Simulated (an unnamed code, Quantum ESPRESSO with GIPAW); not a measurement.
## Shieldings and field gradients in SrC2

Aim: the magnetic shielding tensor of every site in SrC2 and the field gradients at its nuclei.

Method: DFT, PBEsol, plane-wave PAW (pslibrary 1.0.0 recipes), scalar-relativistic, GIPAW; a patched development version of the program, in Quantum ESPRESSO with GIPAW 8.0dev (patched build).

**1. The starting structure**

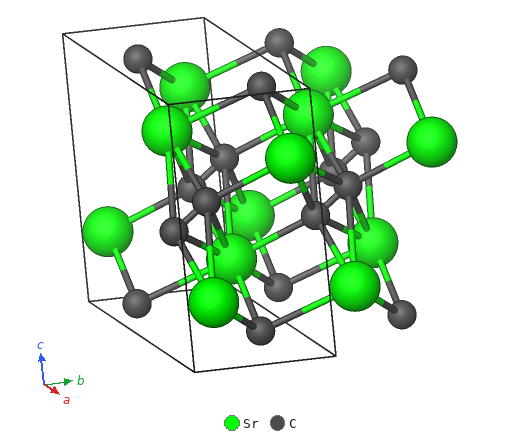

The cell as given, slightly off an axis (strontium green, carbon dark grey). 1×2×1 cells are drawn. This picture shows the conventional cell, with its axes. Some periodic images of atoms are drawn too.

The cell is an entry of the Crystallography Open Database; it need not be the form that is stable at ambient conditions.

This structure had its atoms relaxed beforehand (DFT, PBEsol, plane-wave PAW (pslibrary 1.0.0 recipes), Quantum ESPRESSO with GIPAW), starting from the database entry, since shieldings follow bond lengths closely.

**2. Self-consistent run**

First the ground state. The response equations take the occupied wavefunctions as exact, so conv_thr is set much tighter than for an energy. No empty states are asked for: the response is solved without them. The mesh has a spacing of 0.22 Å⁻¹ at most. The PAW files were made with ld1.x from the pslibrary 1.0.0 recipes, with GIPAW reconstruction switched on.

File scf.in:

```
&control
  calculation = 'scf'
  prefix = 'x'
  outdir = './tmp/'
  pseudo_dir = './'
/
&system
  ibrav = 0
  nat = 6
  ntyp = 2
  ecutwfc = 55
  ecutrho = 330
  nbnd = 18
/
&electrons
  conv_thr = 1.0d-10
  mixing_beta = 0.7
  electron_maxstep = 100
/
ATOMIC_SPECIES
  Sr 87.620 Sr.pbesol-spn-kjpaw_psl.1.0.0-gipaw.UPF
  C 12.011 C.pbesol-n-kjpaw_psl.1.0.0-gipaw.UPF
CELL_PARAMETERS angstrom
  3.52275000 -2.23405000 0.00000000
  3.52275000 2.23405000 0.00000000
  -2.27466437 0.00000000 7.33918326
ATOMIC_POSITIONS crystal
  Sr 0.18201570 0.81798430 0.75000000
  Sr 0.81798430 0.18201570 0.25000000
  C 0.42149545 0.13199611 0.55661009
  C 0.86800389 0.57850455 0.94338991
  C 0.57850455 0.86800389 0.44338991
  C 0.13199611 0.42149545 0.05661009
K_POINTS automatic
  8 8 4 0 0 0
```

Launch:

```bash
> mpirun -np 4 pw.x -nk 4 -in scf.in > scf.out
```

Output:

```text
using ibrav=0 with symmetry is DISCOURAGED, use correct ibrav instead

     bravais-lattice index     =            0
     lattice parameter (alat)  =       7.8828  a.u.
     unit-cell volume          =     779.5591 (a.u.)^3
     number of atoms/cell      =            6
     number of atomic types    =            2
     number of electrons       =        36.00
     number of Kohn-Sham states=           18
     kinetic-energy cutoff     =      55.0000  Ry
     charge density cutoff     =     330.0000  Ry
     scf convergence threshold =      1.0E-10
     mixing beta               =       0.7000
     number of iterations used =            8  plain     mixing
     Exchange-correlation= SLA-PW-PSX-PSC
                           (   1   4  10   8   0   0   0)
[...]
Sr               10.00    87.62000     Sr( 1.00)
     C                 4.00    12.01100     C ( 1.00)

      4 Sym. Ops., with inversion, found ( 2 have fractional translation)
[...]
number of k points=    78
[...]
Dense  grid:    78959 G-vectors     FFT dimensions: (  45,  45,  90)

     Smooth grid:    43009 G-vectors     FFT dimensions: (  40,  40,  72)

     Check: negative core charge=   -0.000007

     Initial potential from superposition of free atoms

     starting charge      35.9857, renormalised to      36.0000
     Starting wfcs are   32 randomized atomic wfcs

     Self-consistent Calculation

     iteration #  1     ecut=    55.00 Ry     beta= 0.70
     Davidson diagonalization with overlap
     ethr =  1.00E-02,  avg # of iterations =  2.0

     total energy              =    -584.71497568 Ry
     estimated scf accuracy    <       1.17504661 Ry

     iteration #  2     ecut=    55.00 Ry     beta= 0.70
     Davidson diagonalization with overlap
     ethr =  3.26E-03,  avg # of iterations =  3.9

     total energy              =    -585.05628781 Ry
     estimated scf accuracy    <       0.46918818 Ry

     iteration #  3     ecut=    55.00 Ry     beta= 0.70
     Davidson diagonalization with overlap
     ethr =  1.30E-03,  avg # of iterations =  2.1

     total energy              =    -585.14253420 Ry
     estimated scf accuracy    <       0.00795496 Ry

[...]
total energy              =    -585.15434751 Ry
[...]
iteration # 14     ecut=    55.00 Ry     beta= 0.70
     Davidson diagonalization with overlap
     ethr =  4.59E-13,  avg # of iterations =  4.0

     total energy              =    -585.15434751 Ry
     estimated scf accuracy    <          1.4E-10 Ry

     iteration # 15     ecut=    55.00 Ry     beta= 0.70
     Davidson diagonalization with overlap
     ethr =  3.87E-13,  avg # of iterations =  2.0

     End of self-consistent calculation
     [one-electron energies left out]

!    total energy              =    -585.15434751 Ry
     total all-electron energy =    -13014.103321 Ry
     estimated scf accuracy    <          6.2E-12 Ry

     The total energy is the sum of the following terms:
     one-electron contribution =     -34.73760348 Ry
     hartree contribution      =      32.28165091 Ry
     xc contribution           =     -54.33422111 Ry
     ewald contribution        =    -128.95504076 Ry
     one-center paw contrib.   =    -399.40913309 Ry

     convergence has been achieved in  15 iterations
[...]
JOB DONE.
```

Hardware: 4 MPI ranks of Arm Neoverse V1, shared host.

It converged in 15 cycles to an estimated accuracy of 6e-12 Ry, on 78 irreducible k-points.

**3. GIPAW: job nmr**

A uniform field breaks periodicity, so gipaw.x applies it as a wave of small q and takes the limit. It solves for the first-order states, builds the induced current and gets the field at each nucleus by Biot–Savart; the PAW spheres add what the smooth waves miss near the nuclei. pawproj makes the reconstruction use the PAW data sets' own projectors.

File nmr.in:

```
&inputgipaw
  job = 'nmr'
  prefix = 'x'
  tmp_dir = './tmp/'
  restart_mode = 'from_scratch'
  verbosity = 'low'
  q_gipaw = 0.01
  spline_ps = .true.
  conv_threshold = 1.0d-11
  use_nmr_macroscopic_shape = .false.
  pawproj(1) = .true.
  pawproj(2) = .true.
/
```

Launch:

```bash
> mpirun -np 4 gipaw.x -in nmr.in > nmr.out
```

Output:

```text
[banner, memory and clock lines left out]
[a note of our patched build left out]

     Parallelizing q-star over 1 images

     IMPORTANT: XC functional enforced from input :
     Exchange-correlation= PBESOL
                           (   1   4  10   8   0   0   0)
     Any further DFT definition will be discarded
     Please, verify this is what you really want

     Check: negative core charge=   -0.000007
[...]
projs nearly linearly dependent: l=0  n1,n2= 1, 2  s=  0.99265140
[...]
alpha_pv=     65.4858 eV

     spline_ps is .false., expect some extrapolation errors

     q-space interpolation up to    66.00 Rydberg

     GIPAW job: nmr
     NMR macroscopic correction: no
[...]
Computing the magnetic susceptibility     isolve=0    ethr=  0.1000E-10
     Starting from scratch
     k-point #    1 of    78      pool #  1
[...]
End of magnetic susceptibility calculation

     f-sum rule (1st term):
           -38.9437         -0.0000          0.0035
             0.0000        -38.9180          0.0000
             0.0032         -0.0000        -38.9251

     f-sum rule (2nd term):
            -0.2801          0.0000         -0.0036
             0.0000         -0.3060         -0.0000
            -0.0032         -0.0000         -0.2988

     f-sum rule (should be   -39.2232):
           -39.2238         -0.0000         -0.0000
             0.0000        -39.2240          0.0000
            -0.0000         -0.0000        -39.2239

[... susceptibilities left out ...]
     Contributions to the NMR chemical shifts: -------------------------------

     Macroscopic shape contribution in ppm:                    0.00
             0.0000          0.0000          0.0000
             0.0000          0.0000          0.0000
             0.0000          0.0000          0.0000

     Core contribution in ppm:

     Atom  1  Sr  pos: (  0.435524  0.340600  1.319548)  core sigma:        3439.71
     Atom  2  Sr  pos: (  0.708172 -0.340600  0.439849)  core sigma:        3439.71
     Atom  3  C   pos: (  0.163904 -0.155045  0.979298)  core sigma:         199.99
     Atom  4  C   pos: (  0.707143 -0.155045  1.659797)  core sigma:         199.99
     Atom  5  C   pos: (  0.979792  0.155045  0.780099)  core sigma:         199.99
     Atom  6  C   pos: (  0.436552  0.155045  0.099600)  core sigma:         199.99

     Bare contribution in ppm:

     Atom  1  Sr  pos: (  0.435524  0.340600  1.319548)  bare sigma:          91.16
[...]
Atom  2  Sr  pos: (  0.708172 -0.340600  0.439849)  bare sigma:          91.16
[...]
Atom  3  C   pos: (  0.163904 -0.155045  0.979298)  bare sigma:        -103.34
[...]
Atom  4  C   pos: (  0.707143 -0.155045  1.659797)  bare sigma:        -103.34
[...]
Atom  5  C   pos: (  0.979792  0.155045  0.780099)  bare sigma:        -103.34
[...]
Atom  6  C   pos: (  0.436552  0.155045  0.099600)  bare sigma:        -103.34
[...]
Diamagnetic contribution in ppm:

     Atom  1  Sr  pos: (  0.435524  0.340600  1.319548)  dia sigma:         -26.24
[...]
Atom  2  Sr  pos: (  0.708172 -0.340600  0.439849)  dia sigma:         -26.24
[...]
Atom  3  C   pos: (  0.163904 -0.155045  0.979298)  dia sigma:           4.39
[...]
Atom  4  C   pos: (  0.707143 -0.155045  1.659797)  dia sigma:           4.39
[...]
Atom  5  C   pos: (  0.979792  0.155045  0.780099)  dia sigma:           4.39
[...]
Atom  6  C   pos: (  0.436552  0.155045  0.099600)  dia sigma:           4.39
[...]
Paramagnetic contribution in ppm:

     Atom  1  Sr  pos: (  0.435524  0.340600  1.319548)  para sigma:       -1650.05
[...]
Atom  2  Sr  pos: (  0.708172 -0.340600  0.439849)  para sigma:       -1650.05
[...]
Atom  3  C   pos: (  0.163904 -0.155045  0.979298)  para sigma:        -128.92
[...]
Atom  4  C   pos: (  0.707143 -0.155045  1.659797)  para sigma:        -128.92
[...]
Atom  5  C   pos: (  0.979792  0.155045  0.780099)  para sigma:        -128.92
[...]
Atom  6  C   pos: (  0.436552  0.155045  0.099600)  para sigma:        -128.92
[...]
Paramagnetic US occ-occ contribution in ppm:

     Atom  1  Sr  pos: (  0.435524  0.340600  1.319548)  para_oo sigma:          -0.53
[...]
Atom  2  Sr  pos: (  0.708172 -0.340600  0.439849)  para_oo sigma:          -0.53
[...]
Atom  3  C   pos: (  0.163904 -0.155045  0.979298)  para_oo sigma:          -0.54
[...]
Atom  4  C   pos: (  0.707143 -0.155045  1.659797)  para_oo sigma:          -0.54
[...]
Atom  5  C   pos: (  0.979792  0.155045  0.780099)  para_oo sigma:          -0.54
[...]
Atom  6  C   pos: (  0.436552  0.155045  0.099600)  para_oo sigma:          -0.54
[...]
Paramagnetic US L_R Q_R contribution in ppm:

     Atom  1  Sr  pos: (  0.435524  0.340600  1.319548)  para_lq sigma:         817.07
[...]
Atom  2  Sr  pos: (  0.708172 -0.340600  0.439849)  para_lq sigma:         817.07
[...]
Atom  3  C   pos: (  0.163904 -0.155045  0.979298)  para_lq sigma:         -26.16
[...]
Atom  4  C   pos: (  0.707143 -0.155045  1.659797)  para_lq sigma:         -26.16
[...]
Atom  5  C   pos: (  0.979792  0.155045  0.780099)  para_lq sigma:         -26.16
[...]
Atom  6  C   pos: (  0.436552  0.155045  0.099600)  para_lq sigma:         -26.16
[...]
Total NMR chemical shifts in ppm: ---------------------------------------
     (adopting the Simpson convention for anisotropy and asymmetry)-----------

     Atom  1  Sr  pos: (  0.435524  0.340600  1.319548)  Total sigma:        2671.13
          2658.7170         -0.0000         15.3126
            -0.0000       2675.7841          0.0000
             6.2130         -0.0000       2678.8987

     Sr      1    anisotropy:    -25.62    eta:    0.4554
[...]
Atom  2  Sr  pos: (  0.708172 -0.340600  0.439849)  Total sigma:        2671.13
[... its tensor is left out ...]
     Atom  3  C   pos: (  0.163904 -0.155045  0.979298)  Total sigma:         -54.57
          -179.1621         15.2391         28.0316
            17.0787         28.6531        172.0903
            27.2920        175.7379        -13.2000

     C       3    anisotropy:    360.01    eta:    0.1019
[...]
Atom  4  C   pos: (  0.707143 -0.155045  1.659797)  Total sigma:         -54.57
[... its tensor is left out ...]
     Atom  5  C   pos: (  0.979792  0.155045  0.780099)  Total sigma:         -54.57
[... its tensor is left out ...]
     Atom  6  C   pos: (  0.436552  0.155045  0.099600)  Total sigma:         -54.57
[... its tensor is left out ...]
```

The f-sum rule is met to 8.0e-4 of 39.2 (0.002 %). Converged shieldings require that this miss be small, but a small miss does not prove them.

From the symmetric part of each tensor, with principal values σ11 ≤ σ22 ≤ σ33: σ_iso is their mean, the span is σ33 − σ11 and the skew 3(σ_iso − σ22)/span. (gipaw.x prints an anisotropy in another convention.)

```tsv
site	atom no.	atoms in cell	σ_iso (ppm)	span (ppm)	skew
Sr	1	2	2671	30	-0.47
C	3	4	-54.6	372.2	0.87
```

The macroscopic shape term is switched off. For a spherical sample the valence susceptibility of this run would add about 5 ppm to every site, a rough estimate, since the susceptibility converges slowly and lacks part of the PAW terms. Differences within the crystal don't depend on it, but shieldings of different compounds can't be compared to better than a few ppm without it.

In this run the largest span is that of C (site symmetry 1), with principal values -186.8, -162.3 and 185.4 ppm. On C the most shielded direction lies along its short bond to C: a field along the bond can't mix the bonding orbital with those across it, so the paramagnetic term is smallest there.

How the isotropic values are made up (ppm). The core part is that of the free atom's core; bare is the current of the smooth valence states; the last two are what the PAW spheres add to the diamagnetic and the paramagnetic current:

```tsv
site	core	bare	reconstruction, dia	reconstruction, para
Sr	3439.7	91.2	-26.2	-833.5
C	200.0	-103.3	4.4	-155.6
```

**4. Electric field gradients**

87Sr has a quadrupole moment, which couples to the field gradient and broadens the lines. The gradient is a property of the ground-state density and needs no response; it is taken from a second code that counts the whole PAW charge. C_Q = eQV_zz/h, with Q = 0.305 barn for 87Sr.

This step: DFT, PBEsol, plane-wave PAW, default files (PAW set soft_2), scalar-relativistic, field gradients (unnamed code), on the same atoms.

File input.yaml:

```yaml
crystal:
  lattice:
    - [3.52275, -2.23405, 0.0]
    - [3.52275, 2.23405, 0.0]
    - [-2.2746643701, 0.0, 7.3391832627]
  atoms:
    - { symbol: Sr, position: [0.1820156997, 0.8179843003, 0.75] }
    - { symbol: Sr, position: [0.8179843003, 0.1820156997, 0.25] }
    - { symbol: C, position: [0.4214954516, 0.13199611, 0.5566100857] }
    - { symbol: C, position: [0.86800389, 0.5785045484, 0.9433899143] }
    - { symbol: C, position: [0.5785045484, 0.86800389, 0.4433899143] }
    - { symbol: C, position: [0.13199611, 0.4214954516, 0.0566100857] }
kpoints:
  mp_grid: { grid: [8, 8, 4] }
scf:
  occupations: { method: fixed }
hamiltonian:
  xc: pbesol
  pseudopotentials: { kind: paw, frozen_core: stored }
output:
  forces: false
  stress: false
  efg: { quadrupole_moments_barn: { Sr: 0.305 } }
  write_density: true
  write_potential: true
  elf: true
  volumetric_format: npy
```

Launch:

```bash
> dft run input.yaml --threads 4 --pin off --max-ram 8192MiB --backend cpu --events-out ev --progress --plain --runs-dir out
```

Output:

```text
[... set-up, SCF cycles and energies left out ...]
--- PAW observables at the nuclei: V_zz in 10²¹ V/m², potentials from the cell's mean, atoms counted from 1 ---
  atom   1  Sr V_zz =    +2.660893   η = 0.1373   by run symmetry: allowed   C_q = +19.6237 MHz
  atom   2  Sr V_zz =    +2.660893   η = 0.1373   by run symmetry: allowed   C_q = +19.6237 MHz
  atom   3  C  V_zz =    -6.652028   η = 0.0156   by run symmetry: allowed
  atom   4  C  V_zz =    -6.652028   η = 0.0156   by run symmetry: allowed
  atom   5  C  V_zz =    -6.652028   η = 0.0156   by run symmetry: allowed
  atom   6  C  V_zz =    -6.652028   η = 0.0156   by run symmetry: allowed
--- Band table (eV; the first three rows and the last of 78) ---
  k-point 0: bands = ["-28.5245", "-28.5114", "-10.9290", "-10.5545", "-10.5102", "-10.4954", "-10.4924", "-10.4749", "-7.7374", "-7.2568", "0.5881", "1.7342", "2.5713", "3.0279", "3.2445", "3.3723", "3.7571", "3.9173", "7.5097", "8.3483", "8.5052", "9.0498", "10.0539", "10.9448"]
  k-point 1: bands = ["-28.5226", "-28.5133", "-10.8800", "-10.6176", "-10.5044", "-10.5022", "-10.4851", "-10.4798", "-7.6609", "-7.3222", "0.7298", "1.5507", "2.4942", "2.9722", "3.1503", "3.6189", "3.6742", "4.0308", "7.6392", "8.5279", "8.5336", "8.7113", "10.1499", "10.7352"]
  k-point 2: bands = ["-28.5180", "-28.5180", "-10.7548", "-10.7548", "-10.5050", "-10.5050", "-10.4810", "-10.4810", "-7.4861", "-7.4861", "1.1080", "1.1080", "2.6476", "2.6476", "3.3624", "3.3624", "3.9980", "3.9980", "8.0282", "8.0282", "8.7357", "8.7357", "10.3324", "10.3324"]
  k-point 77: bands = ["-28.5023", "-28.5023", "-10.8106", "-10.8106", "-10.6239", "-10.6239", "-10.5653", "-10.5653", "-7.3993", "-7.3993", "1.3315", "1.3315", "2.3052", "2.3052", "3.0413", "3.0413", "3.8822", "3.8822", "7.5528", "7.5528", "9.9821", "9.9821", "11.4750", "11.4750"]

[the lines on potentials at the nuclei are left out]
```

Run time: 3.9 s. Hardware: 4 threads; peak memory 0.48 GiB; 15 s of CPU time.

Among nuclei of half-integer spin the second-order effect is largest for 87Sr on Sr (spin 9/2, C_Q 19.62 MHz): at 9.4 T it moves the centre of gravity of the MAS line by -1778 ppm from δ_iso, and by a quarter of that at twice the field, by δ_Q = −(3/40)(C_Q/ν0)²(1 + η²/3)[I(I+1) − 3/4]/[I²(2I−1)²] × 10⁶ ppm with ν0 = 17.4 MHz. A line so broad is out of reach of MAS and is recorded static.

**5. NMR parameters by site**

Covalently bonded atoms count as neighbours within 1.18 times the sum of their radii. Otherwise a cation's neighbours lie within 1.2 times its shortest bond (1.3 for large cations, each anion's radius taken off where they differ), and an anion's are the cations that count it.

```tsv
site	atom no.	atoms in cell	surroundings	bonds (Å)	σ_iso (ppm)	C_Q (MHz)	η_Q
Sr	1	2	SrC10	2.75 to 3.29	2671	19.62	0.14
C	3	4	1 C neighbour	1.261	-54.6	-	-
```

[end of part 1 of 2]

[Banner, clock, file and message-heading lines were taken out of the pw.x and gipaw.x logs.]

[Logs are printed without paths, hosts, clocks, repeated set-up lines and the standing remarks that a program may print on its own settings, such as how far it seeks lower states.]

[Hosts, paths, dates, database ids (printed as entryN), source tags and the programs' standing remarks are cut or masked in the printed files.]

[Where no reference line passes its bar on scatter, no shift is given, so a measured shift of this compound may stand uncompared.]
